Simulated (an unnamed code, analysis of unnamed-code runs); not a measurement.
# Li2Si2O5 (Ccc2): V_O (site 2), q = +1, part 2 of 2

Wanted: the geometry of V_O (site 2) at charge +1 in Li2Si2O5 (Ccc2), and the states that it brings. We take a cell of 216 host atoms with 1 O taken out.

unnamed code; plane-wave PAW DFT, PBEsol; relaxation and single points of a defect supercell at fixed charge in a uniform background.

So far: Set-up; Relaxing the atoms, PBEsol.

## Step 2: Relaxing the atoms, PBEsol (continued)

Level of this step: plane-wave PAW DFT, PBEsol; relaxation of all atoms of a defect supercell at fixed charge in a uniform background (unnamed code).

Relaxation path:

| step | energy less that of the first step (eV) | largest force component (eV/Å) |
| --- | --- | --- |
| 1 | 0.0000 | 7.5556 |
| 2 | -9.4574 | 4.1513 |
| 3 | -15.4713 | 0.8537 |
| 4 | -15.7987 | 0.2161 |
| 5 | -15.6549 | 0.3071 |
| 6 | -15.8311 | 0.0500 |
| 7 | -15.8339 | 0.0268 |
| 8 | -15.8347 | 0.0186 |
| 9 | -15.8354 | 0.0164 |
| 10 | -15.8357 | 0.0138 |
| 11 | -15.8359 | 0.0088 |
| 12 | -15.8359 | 0.0088 |

Relaxation step 5 was tried and not accepted.

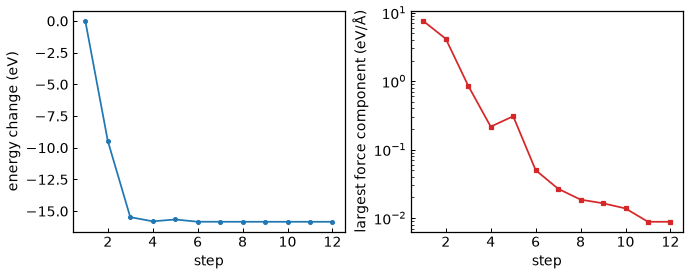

Energy and largest force along the relaxation.

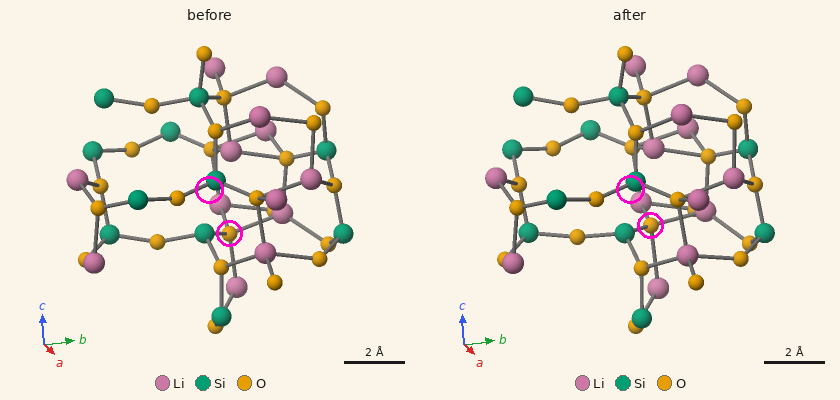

Before and after: the atoms that start within 5 Å of the centre. O60, which moves most, is ringed if it is among them. A ring with no atom in it marks the empty centre.

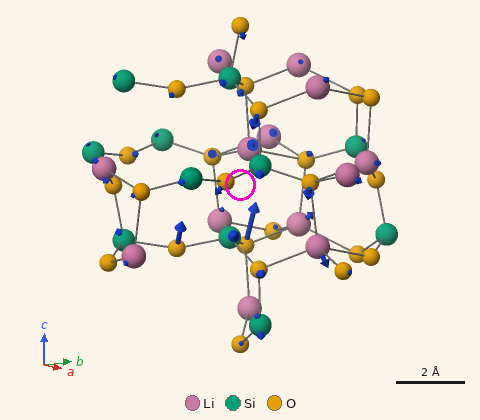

Displacements in the relaxation from the typed sites near the centre, exaggerated, the mean shift taken out; the longest in the cell stands for 0.34 Å. A ring marks the centre wherever it is empty.

The atoms that moved most (Å, from the sites as typed, ahead of the random displacement, the mean shift of all atoms taken out):

| atom | dx | dy | dz | length |
| --- | --- | --- | --- | --- |
| O60 | -0.137 | 0.003 | -0.311 | 0.340 |
| O58 | -0.118 | -0.031 | -0.192 | 0.228 |
| Li75 | 0.144 | 0.112 | -0.003 | 0.182 |
| Si52 | -0.148 | -0.048 | -0.034 | 0.160 |
| O210 | 0.091 | 0.009 | 0.127 | 0.156 |
| O162 | 0.061 | 0.020 | 0.104 | 0.122 |
| Li150 | -0.040 | 0.033 | 0.096 | 0.109 |
| Si190 | -0.066 | -0.042 | 0.047 | 0.091 |

The largest force component ends at 0.0088 eV/Å, within the tolerance of 0.01 eV/Å. The energy fell by 15.84 eV, counted from the randomly displaced start.

Neighbours of the ideal centre at the end:

| atom | distance (Å) |
| --- | --- |
| Si52 | 1.607 |
| Si190 | 1.703 |
| Li75 | 2.216 |
| O60 | 2.365 |
| O210 | 2.482 |
| O58 | 2.522 |
| O162 | 2.627 |
| O204 | 2.643 |
| O174 | 2.692 |

## Step 3: Levels and charges at this geometry

This run also reports how far each state near the gap is spread, and the spin density at the nuclei.

File qp1_M1.point/input.yaml:

```yaml
crystal:
  checkpoint: "../qp1_M1.relax_smeared.run"
  host: checkpoint
total_charge: 1
basis:
  ecutwfc: 420
  xc_grid: 2
hamiltonian:
  xc: pbesol
kpoints:
  mp_grid: { grid: [1, 1, 1] }
magnetization:
  spin_polarized: true
  initial_magnetization: 1
  spin_locking: { lock_magnetization: hard }
scf:
  occupations: { method: fermi_dirac, width: 0.01 }
  max_iter: 100
output:
  forces: true
  eigenvalues: true
  charged_corrections:
    epsilon: [2.52, 2.54, 2.57]
    static_epsilon: [5.05, 4.97, 5.61]
    defect_position: [0.452565, 0.362839, 0.643439]
  eigenstates: { localisation: true }
  populations: true
  efg: {}
  band_densities: [{ bands: [v1, v1] }, { bands: [c1, c1] }]
  write_density: true
  write_potential: true
  volumetric_format: npy
  elf: true
checkpoint:
  read: "../qp1_M1.relax_smeared.run"
  write: "../qp1_M1.point.run"
  compress: false
  write_wavefunctions: false
  write_every: 100000
```

Command:

```console
$ dft run input.yaml --threads 4 --pin off --max-ram 15073MiB --backend cpu --events-out ev --progress --plain --runs-dir out
```

Numbers of over 12 decimals in the logs are rounded to 6 here.

The log of the run:

```text
[...]
crystal.checkpoint: the structure is that of <dir>, a `relax` run, at its step 12: its result, under pbesol at a charge of 1 e; 215 atoms read, 0 with a starting moment; crystal.structure_sha256 for this input is
[...]
Crystal: 215 atoms, lattice volume = 2456.371 Å³
Basis set: ecut = 420 eV, 47987 PW (Γ), exchange–correlation on 160×200×200 points (8 copies of the dense FFT grid, shifted against one another)
Bands: 740, of which v1, the nominal top of the filled ones, is band 525 counted from 1 (524 counted from 0)
Symmetry: 1 space group operations
[...]
k-points: 1
[...]
Starting moments: Σ|m| = 1 μB on 215 of 215 sites; this step starts from the density that it was given
[...]
SCF iter   1: F=—  HF=-106587.942735 eV  |F-HF|=—  |Δ(HF+E_count)|=         —  Δρ=7.06e-7 (↑7.06e-7 ↓7.00e-7)  dr2=3.06e-8  dr2_m=1.42e-10  M=1.000 μB ∫|m|=1.046 μB  β_m=0.30  ethr=9.27e-12  ⟨swp⟩=4.0  Hψ=3469  notcnv=0
[...]
SCF iter   2: F=-106587.942735 eV  HF=-106587.942735 eV  |F-HF|=6.17e-9  |Δ(HF+E_count)|=   2.62e-9  Δρ=4.74e-7 (↑4.74e-7 ↓4.70e-7)  dr2=1.61e-8  dr2_m=7.54e-11  M=1.000 μB ∫|m|=1.046 μB  ethr=2.91e-12  ⟨swp⟩=6.0  Hψ=6213  notcnv=0
SCF 1 converged in 2 iterations: F = -106587.942735 eV  dr2 = 1.61e-8
[...]
SCF converged after 2 iterations
Magnetization: 1.0000 μB (525.0000 up, 524.0000 down)
Absolute magnetization: 1.0496 μB (∫|ρ↑−ρ↓|, with the PAW one-centre terms)
[...]
Per-site moments (μB) at R_I (Å): [(9.357937226230678e-6, 0.798475), (9.104259962431342e-6, 0.795650), (1.4748211280132565e-7, 0.797781), [... 212 left out ...]
Free energy (F): -106587.942735 eV
[...]
Internal energy: -106587.942735 eV  (E = F + TS)
E sigma→0 (E₀):  -106587.942735 eV
Fermi energy:    3.427804 (↑ 5.318409, ↓ 3.288592) eV
[...]
--- Forces (eV/Å), atoms counted from 1 ---
  atom   1  Li    -0.00051266     0.00068111     0.00072176
  atom   2  Li    -0.00077013    -0.00064029     0.00055824
  [... 49 atoms left out ...]
  atom  52  Si     0.00187035     0.00160577    -0.00701229
  [... 5 atoms left out ...]
  atom  58  O     -0.00274709    -0.00037820     0.00879802
  [... 1 atom left out ...]
  atom  60  O     -0.00344924    -0.00424580     0.00073810
  [... 14 atoms left out ...]
  atom  75  Li     0.00308365    -0.00090081     0.00142489
  [... 11 atoms left out ...]
  atom  87  Si     0.00035438     0.00148442     0.00209278
  [... 74 atoms left out ...]
  atom 162  O      0.00192706     0.00089869    -0.00006246
  [... 11 atoms left out ...]
  atom 174  O      0.00222308     0.00044939    -0.00063177
  [... 15 atoms left out ...]
  atom 190  Si    -0.00118047     0.00097406     0.00386290
  [... 13 atoms left out ...]
  atom 204  O     -0.00158102    -0.00033052    -0.00194794
  [... 5 atoms left out ...]
  atom 210  O      0.00084570    -0.00392530    -0.00244178
  [... 5 atoms left out ...]
  max |Σ_I F_I| component: 4.50e-5 eV/Å
--- PAW observables at the nuclei: V_zz in 10²¹ V/m², potentials from the cell's mean, atoms counted from 1 ---
  [... 102 lines on atoms farther from the defect left out ...]
  atom  52  Si V_zz =    +6.191067   η = 0.6466   by run symmetry: allowed
            electrostatic potential = -1354.083533 V   contact ρ = 12755.255002 e/Å³   contact ρ_s (e/Å³): all electrons +1.621227, valence +1.633174
  [... 10 lines on atoms farther from the defect left out ...]
  atom  58  O  V_zz =    +9.785157   η = 0.3453   by run symmetry: allowed
[...]
atom  60  O  V_zz =    +5.794063   η = 0.8127   by run symmetry: allowed
[...]
atom  75  Li V_zz =    +0.327784   η = 0.1002   by run symmetry: allowed
[...]
atom  87  Si V_zz =    -4.072716   η = 0.6404   by run symmetry: allowed
[...]
atom 162  O  V_zz =    +5.336356   η = 0.6874   by run symmetry: allowed
[...]
atom 174  O  V_zz =    +8.590240   η = 0.6201   by run symmetry: allowed
[...]
atom 190  Si V_zz =    +6.760512   η = 0.6849   by run symmetry: allowed
[...]
atom 204  O  V_zz =    +9.543852   η = 0.2098   by run symmetry: allowed
[...]
atom 210  O  V_zz =    +8.209413   η = 0.8512   by run symmetry: allowed
[...]
F Makov-Payne    = n/a  (the rows are of the electrons' constant alone; dft place-levels tells what screens the charge)
[...]
--- Band table (eV) ---
[...]
--- Löwdin populations: 215 sites ---
  site symbol       q [e]    m [muB]
     0     Li      2.2181     0.0000
     1     Li      2.2187     0.0001
  [... 49 atoms left out ...]
    51     Si      2.5653     0.2543
  [... 5 atoms left out ...]
    57      O      6.7538     0.0478
  [... 1 atom left out ...]
    59      O      6.8802     0.0939
  [... 14 atoms left out ...]
    74     Li      2.2172     0.0095
  [... 11 atoms left out ...]
    86     Si      2.3278    -0.0002
  [... 74 atoms left out ...]
   161      O      6.8900     0.1068
  [... 11 atoms left out ...]
   173      O      6.7856     0.0312
  [... 15 atoms left out ...]
   189     Si      2.5456     0.2358
  [... 13 atoms left out ...]
   203      O      6.7524     0.0486
  [... 5 atoms left out ...]
   209      O      6.7714     0.0364
  [... 5 atoms left out ...]
  spilling = 0.012483 (of n_electrons = 1049.000000)
--- Band densities, each state counted as filled ---
  window                                       electrons  max residual (eV)  cut levels
  bands: [v1, v1]                    1.000000 + 1.000000             2.0e-5           0
  bands: [c1, c1]                    1.000000 + 1.000000             1.3e-5           0
```

Wall time 2.1 min (4 threads of Arm Neoverse V2, shared host); peak memory 7.4 GiB.

From eigenstates.tsv, first k-point; energies on the run's zero. The participation number counts the atoms that a state is spread over, of 215; bands count from 0.

| spin | band | energy (eV) | occupation | participation | largest share on | share |
| --- | --- | --- | --- | --- | --- | --- |
| down | 518 | 2.515 | 1.00 | 18.5 | O94 | 0.15 |
| down | 519 | 2.551 | 1.00 | 28.9 | O107 | 0.09 |
| down | 520 | 2.560 | 1.00 | 25.1 | O124 | 0.11 |
| down | 521 | 2.564 | 1.00 | 47.2 | O127 | 0.06 |
| down | 522 | 2.576 | 1.00 | 39.6 | O23 | 0.07 |
| down | 523 | 2.620 | 1.00 | 41.1 | O127 | 0.06 |
| down | 524 | 3.957 | 0.00 | 6.6 | Si52 | 0.25 |
| down | 525 | 7.822 | 0.00 | 191.4 | O201 | 0.01 |
| down | 526 | 8.271 | 0.00 | 12.0 | Si190 | 0.19 |
| down | 527 | 8.569 | 0.00 | 165.8 | O58 | 0.01 |
| down | 528 | 8.896 | 0.00 | 41.5 | Li75 | 0.09 |
| up | 519 | 2.551 | 1.00 | 28.8 | O107 | 0.09 |
| up | 520 | 2.559 | 1.00 | 25.4 | O124 | 0.10 |
| up | 521 | 2.563 | 1.00 | 45.1 | O127 | 0.06 |
| up | 522 | 2.575 | 1.00 | 38.9 | O23 | 0.07 |
| up | 523 | 2.620 | 1.00 | 40.9 | O127 | 0.06 |
| up | 524 | 2.899 | 1.00 | 8.4 | Si52 | 0.21 |
| up | 525 | 7.738 | 0.00 | 7.6 | Si190 | 0.24 |
| up | 526 | 7.808 | 0.00 | 165.6 | Si190 | 0.03 |
| up | 527 | 8.546 | 0.00 | 134.2 | O58 | 0.02 |
| up | 528 | 8.631 | 0.00 | 17.0 | Li75 | 0.16 |
| up | 529 | 8.929 | 0.00 | 101.8 | Si52 | 0.03 |

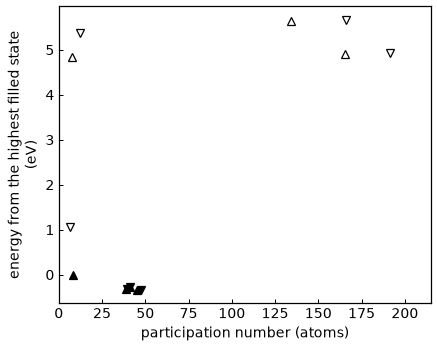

States next to the filling edge at the first k-point: energy against spread. Filled marks are occupied, open marks empty; triangles up and down are the spins.

Under PBEsol at the zone centre alone, the highest filled state is spin up, spread over 8 of 215 atoms, and the lowest empty one, 1.06 eV above it, is spin down, spread over 7 of 215 atoms.

Löwdin populations of the atoms near the centre, and their excess over far atoms of the same element, which can also hold differences between inequivalent host sites (the log counts sites from 0):

| atom | distance from the centre (Å) | electrons | excess |
| --- | --- | --- | --- |
| Si52 | 1.61 | 2.565 | 0.236 |
| Si190 | 1.70 | 2.546 | 0.216 |
| Li75 | 2.22 | 2.217 | -0.001 |
| O60 | 2.36 | 6.880 | 0.014 |
| O210 | 2.48 | 6.771 | -0.095 |
| O58 | 2.52 | 6.754 | -0.112 |
| O162 | 2.63 | 6.890 | 0.024 |
| O204 | 2.64 | 6.752 | -0.114 |

The largest moments in the atoms' spheres: O162 0.08, O60 0.07, O204 0.04, O58 0.04, O210 0.03, O174 0.03 μB.

Isotropic hyperfine couplings from the contact spin densities (Fermi contact term with core polarisation, no dipolar part), the largest:

| atom | isotope | distance from the centre (Å) | contact spin density (e/Å³) | A (MHz) |
| --- | --- | --- | --- | --- |
| Si52 | 29Si | 1.61 | 1.62 | -213.5 |
| Si190 | 29Si | 1.70 | 1.37 | -180.9 |
| O204 | 17O | 2.64 | 0.521 | -46.8 |
| O174 | 17O | 2.69 | 0.466 | -41.9 |
| O58 | 17O | 2.52 | 0.292 | -26.2 |
| O162 | 17O | 2.63 | 0.191 | -17.2 |
| O60 | 17O | 2.36 | 0.180 | -16.2 |
| O210 | 17O | 2.48 | 0.161 | -14.5 |
| Si154 | 29Si | 4.33 | 0.0796 | -10.5 |
| Si188 | 29Si | 4.17 | 0.0695 | -9.1 |

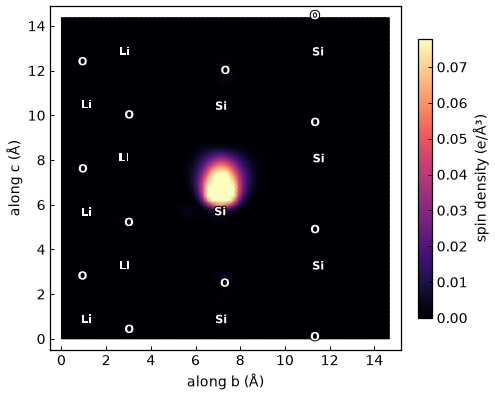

Spin density in the bc plane at fractional x = 0.453, through the centre, with atoms of Li and Si and O within 0.45 Å of it.

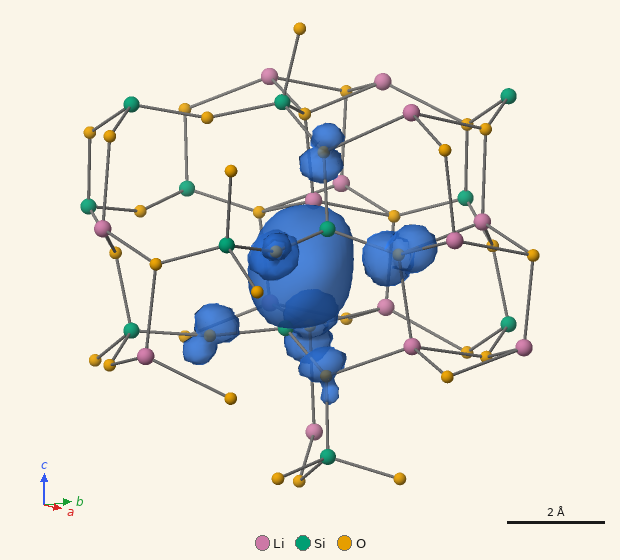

Surface of spin density = 0.023 e/Å³, which holds about 70 % of the integral of its size. Atoms within 5.5 Å of the centre are drawn.

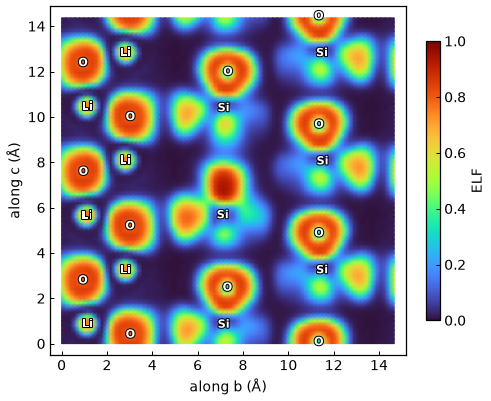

ELF in the bc plane at fractional x = 0.453, through the centre, with atoms of Li and Si and O within 0.45 Å of it. It is the smooth field of the valence electrons, not physical close to the nuclei.

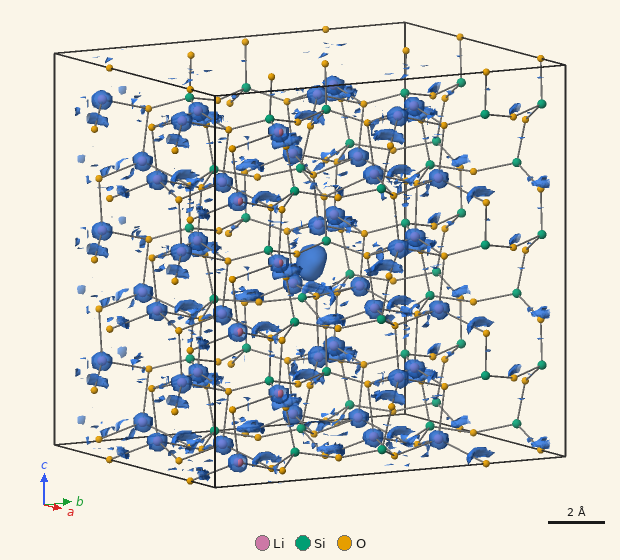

Surface of ELF = 0.85. Bonds to atoms that aren't drawn are left out.

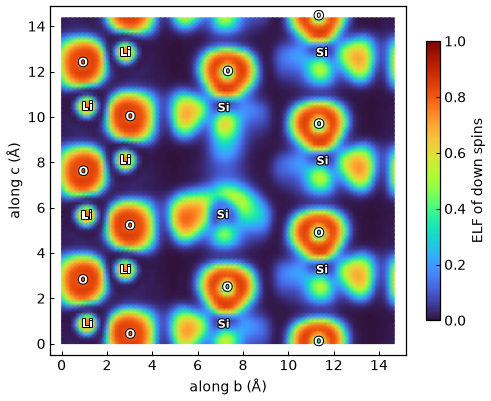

ELF of down spins in the bc plane at fractional x = 0.453, through the centre, with atoms of Li and Si and O within 0.45 Å of it. It is the smooth field of the valence electrons, not physical close to the nuclei.

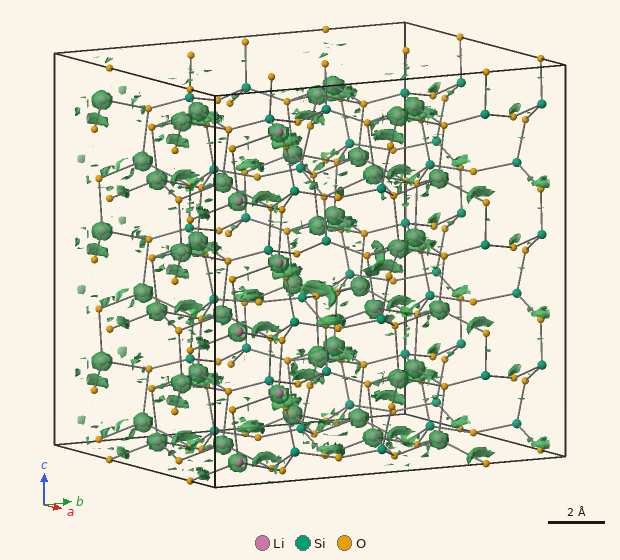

Surface of ELF of down spins = 0.85. Bonds to atoms that aren't drawn are left out.

From the caveats of place-levels on the PBEsol run of this state at the zone centre alone, each cut to its opening words:

- charge +1 (1 μB): its only k-point is the zone centre, where a defect's energies can be off by tenths of an eV or more
- charge +1 (1 μB): flagged: stability check not made

## Step 4: What came out

* charge: +1
* total moment: 1.00 μB, locked in the input
* energy gained in the first finished relaxation of this state as set up: 15.84 eV, from the randomly displaced start
* largest displacement from the ideal sites: 0.34 Å
* atoms nearest to the centre: Si 1.61, Si 1.70, Li 2.22, O 2.36, O 2.48, O 2.52 Å
* correction by place-levels, image charge and alignment (PBEsol): 0.24 eV
* highest filled state at the first k-point: spin up, spread over 8 of 215 atoms
* lowest empty state at the first k-point: 1.06 eV above it, spin down, spread over 7 of 215 atoms
* largest contact hyperfine coupling: -214 MHz (29Si, Si52)

In words: At charge +1 the cell relaxes by 15.84 eV from its start (a figure that depends in part on that start) in its first finished relaxation; after the last one (PBEsol) atoms stand up to 0.34 Å from the ideal sites; at the first k-point the highest filled state is spread over 8 of 215 atoms and the lowest empty one lies 1.06 eV above it. place-levels (PBEsol) holds charge +1 at 1 μB, and puts (+1/0) at 0.47 eV above the valence top, with a gap of 5.21 eV. The energy fell by 15.836 eV from the randomly displaced start; against the sites as typed, O60 ends farthest off, by 0.34 Å, once the mean shift is taken out. Against a neutral run at the same places, place-levels reads the difference in charge as narrow (1.12 Å where it is widest against the cell, wide from 2.02 Å); the carrier so read can be that of either run. Keep in mind: PBEsol makes the gap too small and tends to spread out bound carriers.

[Logs are printed without paths, hosts, clocks, repeated set-up lines and the standing remarks that a program may print on its own settings, such as how far it seeks lower states.]

[Hosts, paths, dates, database ids (printed as entryN), source tags and the programs' standing remarks are cut or masked in the printed files.]

[A defect's name tells the site on which it was built; relaxed atoms can leave that site.]

[For some hosts the program warned that the k-mesh of the response run may be too coarse for force constants and the static dielectric constant; such warnings are not shown here.]
